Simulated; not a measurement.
# Run report: CH6F2OSi, geometry relaxation (part 1 of 2)

CH6F2OSi, computed with RKS PBE0-D4/def2-TZVP.

The geometry is a transition state displaced along its imaginary mode. The reaction was set up to form Si1–H8 and O2–H7 and to break Si1–O2 and H7–H8 (atoms counted from 1 in the order of the input); sticks are drawn by distance alone. Figures and captions count atoms from 1; the log counts them from 0 in places.

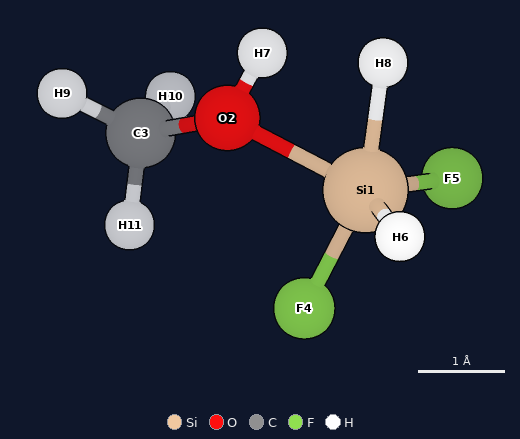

*The input geometry (ball-and-stick view, seen at a tilt; atoms are numbered from 1 in the order of the input).*

Bond lengths as drawn: C–H 1.08 to 1.09 Å, C–O 1.46 Å, F–Si 1.61 to 1.66 Å, H–O 0.87 Å, H–Si 1.46 to 1.56 Å and O–Si 1.85 Å.

The input
```yaml
crystal:
  periodic: [false, false, false]
  atoms:
    - {symbol: Si, position_ang: [0.338819, 0.255307, 1.337245]}
    - {symbol: O, position_ang: [0.464805, -0.055723, -0.480515]}
    - {symbol: C, position_ang: [-0.546039, -0.099697, -1.531089]}
    - {symbol: F, position_ang: [-0.875706, 1.325572, 0.985570]}
    - {symbol: F, position_ang: [-0.622260, -0.797920, 2.087101]}
    - {symbol: H, position_ang: [1.180464, 1.204342, 2.052877]}
    - {symbol: H, position_ang: [0.961501, -0.747595, -0.300446]}
    - {symbol: H, position_ang: [1.476658, -0.803494, 1.154893]}
    - {symbol: H, position_ang: [-0.050001, -0.011870, -2.491877]}
    - {symbol: H, position_ang: [-1.123503, -1.022148, -1.455951]}
    - {symbol: H, position_ang: [-1.204738, 0.753127, -1.357809]}
basis:
  gaussian: {orbitals: def2-TZVP}
hamiltonian: {xc: pbe0, dispersion: d4}
relax: {f_tol: 0.005, max_steps: 200}
```

Hardware: 8 threads of Arm Neoverse V1, 23 GiB of memory available, shared host.

Command:
```bash
dft run in.yaml --threads 8 --pin off --events-out ev --progress --plain --max-ram 19148MiB
```

Output
```
Functional definition: PBE0
  name "PBE0"
  cite "Adamo & Barone, J. Chem. Phys. 110, 6158 (1999) doi:10.1063/1.478522"
  cite "Perdew, Burke & Ernzerhof, Phys. Rev. Lett. 77, 3865 (1996) doi:10.1103/PhysRevLett.77.3865"
  parent pbe
  parameter a = 0.25
  parameter kappa = 0.804
  parameter beta = 0.06672455060314922
  exchange = (1 - a)*pbe_x(kappa = kappa, mu = beta*pi^2/3) + a*exact_x
  correlation = pbe_c(beta = beta)
1175 factors; their error is unknown
mean field evaluation 1: about -16481.6550 eV, gradient 5.9e1 eV
mean field evaluation 2: about -16478.0514 eV, gradient 7.8e1 eV
mean field evaluation 4: about -16486.8928 eV, gradient 2.0e0 eV
mean field evaluation 8: about -16486.9049 eV, gradient 3.9e-2 eV
mean field evaluation 16: about -16486.9556 eV, gradient 6.6e-5 eV
mean field -16486.95556709 eV, -605.8844418308 hartree, gradient 6.6e-5 eV, S^2 0.000000; 0 other end points of the search recorded, 0 dependent functions left out
the calculation of the forces begins
reference -16486.95559565 eV, -605.8844428802 hartree; 26, 26 occupied and 171, 171 virtual orbitals, 1175 factors
relax step   1: F+E_penalty+E_count = -16487.11173660 eV  Δ(F+E_penalty+E_count) = +0.000e0 eV  max|allowed force component| = 6.079e0 eV/Å  Δτ_max = 0.0000 Å  (26 SCF iters, accepted)
these checks for a lower state are left out or cut short: starts, cluster_reference, orbital_swaps, neighbouring_geometries, increment
1175 factors; their error is unknown
mean field -16487.41939976 eV, -605.9014873670 hartree, gradient 2.6e-5 eV, S^2 0.000000; 0 other end points of the search recorded, 0 dependent functions left out
[... from here on the field's lines of each further geometry are left out, up to the last ...]
relax step   2: F+E_penalty+E_count = -16487.57507389 eV  Δ(F+E_penalty+E_count) = -4.633e-1 eV  max|allowed force component| = 8.543e-1 eV/Å  Δτ_max = 0.1407 Å  (29 SCF iters, accepted)
relax step   3: F+E_penalty+E_count = -16487.65849225 eV  Δ(F+E_penalty+E_count) = -8.342e-2 eV  max|allowed force component| = 6.573e-1 eV/Å  Δτ_max = 0.1121 Å  (30 SCF iters, accepted)
relax step   4: F+E_penalty+E_count = -16487.71047306 eV  Δ(F+E_penalty+E_count) = -5.198e-2 eV  max|allowed force component| = 8.857e-1 eV/Å  Δτ_max = 0.0849 Å  (30 SCF iters, accepted)
relax step   5: F+E_penalty+E_count = -16487.76919868 eV  Δ(F+E_penalty+E_count) = -5.873e-2 eV  max|allowed force component| = 6.998e-1 eV/Å  Δτ_max = 0.1337 Å  (29 SCF iters, accepted)
relax step   6: F+E_penalty+E_count = -16487.85423941 eV  Δ(F+E_penalty+E_count) = -8.504e-2 eV  max|allowed force component| = 2.906e-1 eV/Å  Δτ_max = 0.1998 Å  (30 SCF iters, accepted)
relax step   7: F+E_penalty+E_count = -16487.97684260 eV  Δ(F+E_penalty+E_count) = -1.226e-1 eV  max|allowed force component| = 7.664e-1 eV/Å  Δτ_max = 0.1936 Å  (29 SCF iters, accepted)
relax step   8: F+E_penalty+E_count = -16488.11983962 eV  Δ(F+E_penalty+E_count) = -1.430e-1 eV  max|allowed force component| = 1.007e0 eV/Å  Δτ_max = 0.1950 Å  (30 SCF iters, accepted)
relax step   9: F+E_penalty+E_count = -16488.28532358 eV  Δ(F+E_penalty+E_count) = -1.655e-1 eV  max|allowed force component| = 7.518e-1 eV/Å  Δτ_max = 0.1953 Å  (29 SCF iters, accepted)
relax step  10: F+E_penalty+E_count = -16488.36039348 eV  Δ(F+E_penalty+E_count) = -7.507e-2 eV  max|allowed force component| = 2.302e-1 eV/Å  Δτ_max = 0.1989 Å  (29 SCF iters, accepted)
relax step  11: F+E_penalty+E_count = -16487.98638854 eV  Δ(F+E_penalty+E_count) = +3.740e-1 eV  max|allowed force component| = 2.566e0 eV/Å  Δτ_max = 0.1949 Å  (29 SCF iters, rejected (line search))
relax step  12: F+E_penalty+E_count = -16488.37940227 eV  Δ(F+E_penalty+E_count) = -1.901e-2 eV  max|allowed force component| = 2.502e-1 eV/Å  Δτ_max = 0.0953 Å  (30 SCF iters, accepted)
relax step  13: F+E_penalty+E_count = -16488.39052732 eV  Δ(F+E_penalty+E_count) = -1.113e-2 eV  max|allowed force component| = 1.112e-1 eV/Å  Δτ_max = 0.0970 Å  (30 SCF iters, accepted)
relax step  14: F+E_penalty+E_count = -16488.39280461 eV  Δ(F+E_penalty+E_count) = -2.277e-3 eV  max|allowed force component| = 1.305e-1 eV/Å  Δτ_max = 0.0482 Å  (29 SCF iters, accepted)
relax step  15: F+E_penalty+E_count = -16488.39743044 eV  Δ(F+E_penalty+E_count) = -4.626e-3 eV  max|allowed force component| = 1.825e-1 eV/Å  Δτ_max = 0.1198 Å  (28 SCF iters, accepted)
relax step  16: F+E_penalty+E_count = -16488.39986702 eV  Δ(F+E_penalty+E_count) = -2.437e-3 eV  max|allowed force component| = 3.834e-1 eV/Å  Δτ_max = 0.1321 Å  (30 SCF iters, accepted)
relax step  17: F+E_penalty+E_count = -16488.40631214 eV  Δ(F+E_penalty+E_count) = -6.445e-3 eV  max|allowed force component| = 3.427e-1 eV/Å  Δτ_max = 0.0986 Å  (30 SCF iters, accepted)
relax step  18: F+E_penalty+E_count = -16488.40733576 eV  Δ(F+E_penalty+E_count) = -1.024e-3 eV  max|allowed force component| = 3.388e-1 eV/Å  Δτ_max = 0.1127 Å  (30 SCF iters, accepted)
relax step  19: F+E_penalty+E_count = -16488.41416572 eV  Δ(F+E_penalty+E_count) = -6.830e-3 eV  max|allowed force component| = 5.884e-2 eV/Å  Δτ_max = 0.0330 Å  (30 SCF iters, accepted)
relax step  20: F+E_penalty+E_count = -16488.41453064 eV  Δ(F+E_penalty+E_count) = -3.649e-4 eV  max|allowed force component| = 5.815e-2 eV/Å  Δτ_max = 0.0072 Å  (32 SCF iters, accepted)
relax step  21: F+E_penalty+E_count = -16488.41120635 eV  Δ(F+E_penalty+E_count) = +3.324e-3 eV  max|allowed force component| = 6.439e-1 eV/Å  Δτ_max = 0.1953 Å  (29 SCF iters, rejected (line search))
relax step  22: F+E_penalty+E_count = -16488.41817748 eV  Δ(F+E_penalty+E_count) = -3.647e-3 eV  max|allowed force component| = 2.134e-2 eV/Å  Δτ_max = 0.0974 Å  (30 SCF iters, accepted)
relax step  23: F+E_penalty+E_count = -16488.41988039 eV  Δ(F+E_penalty+E_count) = -1.703e-3 eV  max|allowed force component| = 2.071e-1 eV/Å  Δτ_max = 0.0976 Å  (30 SCF iters, accepted)
relax step  24: F+E_penalty+E_count = -16488.42236970 eV  Δ(F+E_penalty+E_count) = -2.489e-3 eV  max|allowed force component| = 1.486e-1 eV/Å  Δτ_max = 0.0498 Å  (30 SCF iters, accepted)
relax step  25: F+E_penalty+E_count = -16488.42407840 eV  Δ(F+E_penalty+E_count) = -1.709e-3 eV  max|allowed force component| = 1.355e-1 eV/Å  Δτ_max = 0.1052 Å  (29 SCF iters, accepted)
relax step  26: F+E_penalty+E_count = -16488.42604462 eV  Δ(F+E_penalty+E_count) = -1.966e-3 eV  max|allowed force component| = 1.866e-1 eV/Å  Δτ_max = 0.0836 Å  (30 SCF iters, accepted)
relax step  27: F+E_penalty+E_count = -16488.42779713 eV  Δ(F+E_penalty+E_count) = -1.753e-3 eV  max|allowed force component| = 6.405e-2 eV/Å  Δτ_max = 0.0210 Å  (31 SCF iters, accepted)
relax step  28: F+E_penalty+E_count = -16488.42919256 eV  Δ(F+E_penalty+E_count) = -1.395e-3 eV  max|allowed force component| = 2.727e-2 eV/Å  Δτ_max = 0.0539 Å  (30 SCF iters, accepted)
relax step  29: F+E_penalty+E_count = -16488.42300932 eV  Δ(F+E_penalty+E_count) = +6.183e-3 eV  max|allowed force component| = 3.982e-1 eV/Å  Δτ_max = 0.1957 Å  (28 SCF iters, rejected (line search))
relax step  30: F+E_penalty+E_count = -16488.42932714 eV  Δ(F+E_penalty+E_count) = -1.346e-4 eV  max|allowed force component| = 6.177e-2 eV/Å  Δτ_max = 0.0373 Å  (30 SCF iters, accepted)
relax step  31: F+E_penalty+E_count = -16488.43145452 eV  Δ(F+E_penalty+E_count) = -2.127e-3 eV  max|allowed force component| = 8.517e-2 eV/Å  Δτ_max = 0.0978 Å  (30 SCF iters, accepted)
relax step  32: F+E_penalty+E_count = -16488.43206011 eV  Δ(F+E_penalty+E_count) = -6.056e-4 eV  max|allowed force component| = 1.339e-1 eV/Å  Δτ_max = 0.0603 Å  (30 SCF iters, accepted)
relax step  33: F+E_penalty+E_count = -16488.43330697 eV  Δ(F+E_penalty+E_count) = -1.247e-3 eV  max|allowed force component| = 8.649e-2 eV/Å  Δτ_max = 0.0267 Å  (31 SCF iters, accepted)
relax step  34: F+E_penalty+E_count = -16488.43467171 eV  Δ(F+E_penalty+E_count) = -1.365e-3 eV  max|allowed force component| = 7.593e-2 eV/Å  Δτ_max = 0.0758 Å  (30 SCF iters, accepted)
relax step  35: F+E_penalty+E_count = -16488.43428309 eV  Δ(F+E_penalty+E_count) = +3.886e-4 eV  max|allowed force component| = 1.866e-1 eV/Å  Δτ_max = 0.1212 Å  (30 SCF iters, rejected (line search))
relax step  36: F+E_penalty+E_count = -16488.42822651 eV  Δ(F+E_penalty+E_count) = +6.445e-3 eV  max|allowed force component| = 3.201e-1 eV/Å  Δτ_max = 0.0606 Å  (30 SCF iters, rejected (line search))
relax step  37: F+E_penalty+E_count = -16488.43551648 eV  Δ(F+E_penalty+E_count) = -8.448e-4 eV  max|allowed force component| = 1.172e-2 eV/Å  Δτ_max = 0.0291 Å  (30 SCF iters, accepted)
relax step  38: F+E_penalty+E_count = -16488.43630461 eV  Δ(F+E_penalty+E_count) = -7.881e-4 eV  max|allowed force component| = 6.645e-2 eV/Å  Δτ_max = 0.0864 Å  (30 SCF iters, accepted)
relax step  39: F+E_penalty+E_count = -16488.43676124 eV  Δ(F+E_penalty+E_count) = -4.566e-4 eV  max|allowed force component| = 4.426e-2 eV/Å  Δτ_max = 0.0222 Å  (31 SCF iters, accepted)
relax step  40: F+E_penalty+E_count = -16488.43727727 eV  Δ(F+E_penalty+E_count) = -5.160e-4 eV  max|allowed force component| = 1.940e-2 eV/Å  Δτ_max = 0.0529 Å  (29 SCF iters, accepted)
relax step  41: F+E_penalty+E_count = -16488.43750760 eV  Δ(F+E_penalty+E_count) = -2.303e-4 eV  max|allowed force component| = 2.551e-2 eV/Å  Δτ_max = 0.0502 Å  (30 SCF iters, accepted)
relax step  42: F+E_penalty+E_count = -16488.43758724 eV  Δ(F+E_penalty+E_count) = -7.964e-5 eV  max|allowed force component| = 1.537e-2 eV/Å  Δτ_max = 0.0159 Å  (30 SCF iters, accepted)
relax step  43: F+E_penalty+E_count = -16488.43763360 eV  Δ(F+E_penalty+E_count) = -4.636e-5 eV  max|allowed force component| = 8.820e-3 eV/Å  Δτ_max = 0.0124 Å  (31 SCF iters, accepted)
relax step  44: F+E_penalty+E_count = -16488.43763954 eV  Δ(F+E_penalty+E_count) = -5.933e-6 eV  max|allowed force component| = 6.219e-3 eV/Å  Δτ_max = 0.0120 Å  (30 SCF iters, accepted)
the calculation of the forces begins
reference -16488.29318881 eV, -605.9335985221 hartree; 26, 26 occupied and 171, 171 virtual orbitals, 1175 factors
relax step  45: F+E_penalty+E_count = -16488.43765482 eV  Δ(F+E_penalty+E_count) = -1.528e-5 eV  max|allowed force component| = 1.944e-3 eV/Å  Δτ_max = 0.0028 Å  (33 SCF iters, accepted)
```

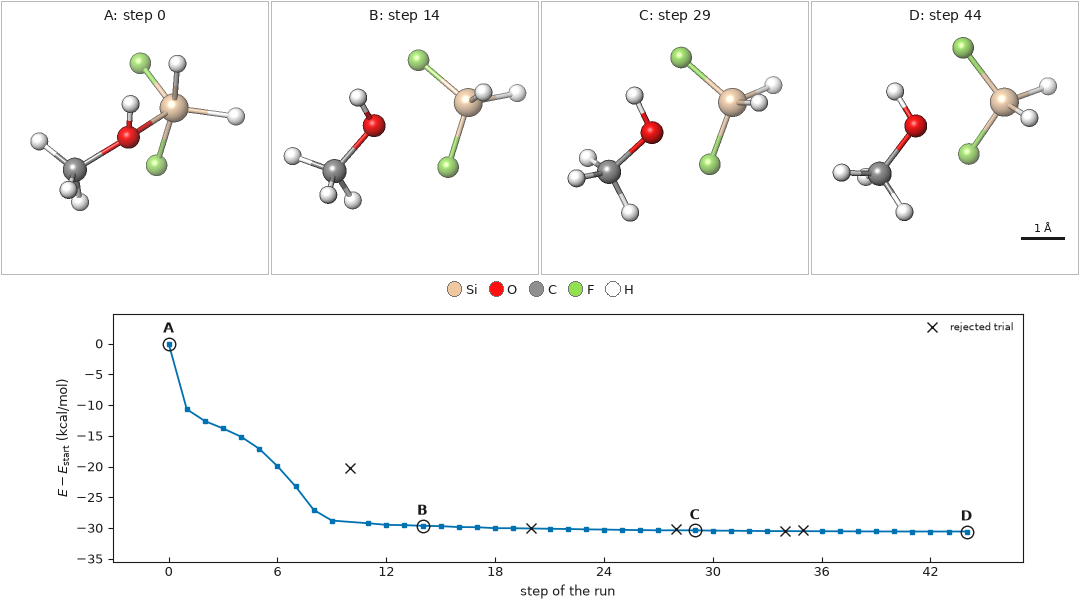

*Frames of the relaxation (ball-and-stick view, seen at a tilt) above the curves, on which the letters mark them (the first geometry is step 0 here and step 1 in the log).*

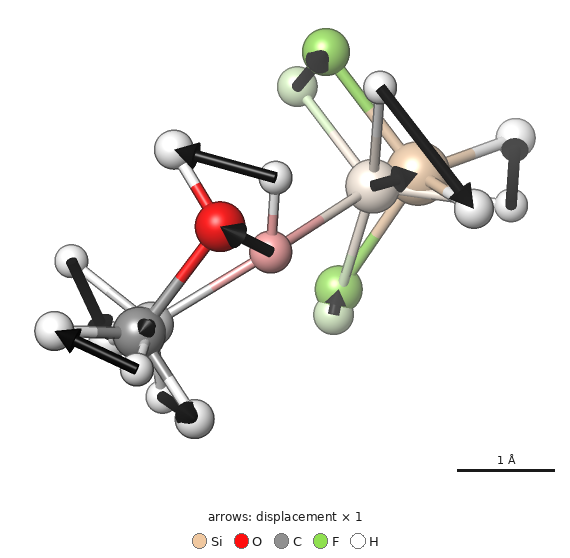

*Start (faint) and end (solid) with the displacements as black arrows, at true length (ball-and-stick view, seen at a tilt). The two geometries are laid on each other by the best rigid fit.*

Over 44 geometry steps the energy falls by 30.6 kcal/mol. The largest force component goes from 6.1 to 0.0019 eV/Å. The line search rejected the trial steps at points 10, 20, 28, 34, 35 (counted from 0) and went back. The largest move after the best rigid fit is that of H8, 1.60 Å. By element the largest moves are H 1.60 Å, F 0.96 Å, O 0.69 Å, Si 0.55 Å, C 0.23 Å. Distances before and after: Si1–O2 1.848 → 2.898 Å, Si1–H8 1.565 → 1.469 Å, O2–H7 0.871 → 0.960 Å, Si1–F4 1.657 → 1.589 Å. Bonds break: Si1–O2 (1.85 → 2.90 Å). Among the angles that change: F4–Si1–H8 161.0° → 111.2°, H6–Si1–H8 94.5° → 113.0°, F5–Si1–H8 92.6° → 111.1°. (Atoms are counted from 1 in the order of the input.)

```
1175 factors; their error is unknown
mean field -16488.29315664 eV, -605.9335973402 hartree, gradient 1.6e-5 eV, S^2 0.000000; 1 other end points of the search recorded, 0 dependent functions left out
the calculation of the forces begins
reference -16488.29318881 eV, -605.9335985221 hartree; 26, 26 occupied and 171, 171 virtual orbitals, 1175 factors
Total energy: -16488.43768698 eV, -605.9389087320 hartree
Atom 0 at     0.457561     0.416893     1.844580 Å, force    -0.001517     0.001335     0.001944 eV/Å
Atom 1 at     0.464115    -0.605928    -0.867125 Å, force     0.000630     0.001515     0.000274 eV/Å
Atom 2 at    -0.490810    -0.091391    -1.772489 Å, force    -0.000371     0.000079    -0.001566 eV/Å
Atom 3 at    -0.804515     1.098556     1.161430 Å, force    -0.000025     0.001015    -0.000962 eV/Å
Atom 4 at     0.242602    -1.161470     1.869245 Å, force     0.000986    -0.001829    -0.000109 eV/Å
Atom 5 at     0.448841     0.850248     3.258250 Å, force    -0.000207    -0.000406    -0.000033 eV/Å
Atom 6 at     0.183558    -1.479154    -0.582778 Å, force    -0.000604    -0.001716     0.000014 eV/Å
Atom 7 at     1.698937     0.771777     1.142999 Å, force     0.001249    -0.000092    -0.000582 eV/Å
Atom 8 at    -0.569779    -0.708834    -2.674229 Å, force     0.000347    -0.000317     0.000659 eV/Å
Atom 9 at    -1.480398     0.007612    -1.314544 Å, force    -0.000862    -0.000101     0.001080 eV/Å
Atom 10 at    -0.150113     0.901592    -2.065341 Å, force     0.000374     0.000518    -0.000719 eV/Å
Dipole moment:    -0.036856    -0.051140    -0.139510 e Å
```

Trajectory as extended XYZ (Å, eV, eV/Å), 20 of the 45 frames kept, from step=1 to step=45
```
11
Properties=species:S:1:pos:R:3:forces:R:3 step=1 energy=-16487.11174
Si    0.3388    0.2553    1.3372   -0.5883  -0.0803   0.5788
O     0.4648   -0.0557   -0.4805   -4.5564   5.8609  -1.9778
C    -0.5460   -0.0997   -1.5311    0.0385   0.0880   0.4164
F    -0.8757    1.3256    0.9856    0.4736  -0.3199  -0.0774
F    -0.6223   -0.7979    2.0871    0.0616   0.1421   0.0634
H     1.1805    1.2043    2.0529    0.0867   0.4528   0.3509
H     0.9615   -0.7476   -0.3004    4.0491  -6.0794   0.2609
H     1.4767   -0.8035    1.1549    0.0038   0.0836   0.3708
H    -0.0500   -0.0119   -2.4919    0.0937  -0.0417  -0.0645
H    -1.1235   -1.0221   -1.4560    0.1254   0.0041   0.0169
H    -1.2047    0.7531   -1.3578    0.2124  -0.1102   0.0617
11
Properties=species:S:1:pos:R:3:forces:R:3 step=3 energy=-16487.65849
Si    0.3507    0.2461    1.3558   -0.1348   0.1583   0.4704
O     0.4647   -0.1157   -0.5090    0.3991  -0.6573  -0.0508
C    -0.5618   -0.0794   -1.5204    0.1531  -0.0544   0.0129
F    -0.8455    1.2856    0.9025    0.1933  -0.1426  -0.0968
F    -0.6274   -0.7592    2.1460    0.0532   0.0522   0.0321
H     1.0998    1.2993    2.1001   -0.0414  -0.0993   0.0235
H     1.0419   -0.9151   -0.4714   -0.5908   0.6289  -0.4056
H     1.4890   -0.7853    1.2407    0.0344   0.1237   0.1136
H    -0.0840    0.0594   -2.4891   -0.0488   0.0016  -0.0278
H    -1.1373   -1.0044   -1.4919   -0.0300   0.0280  -0.0227
H    -1.1899    0.7687   -1.2633    0.0127  -0.0392  -0.0488
```

Timing: the PBE0-D4/def2-TZVP run behind this (11 atoms in its input) took 74 s on 8 threads of Arm Neoverse V1. The machine was shared with other jobs. The program was a development build.
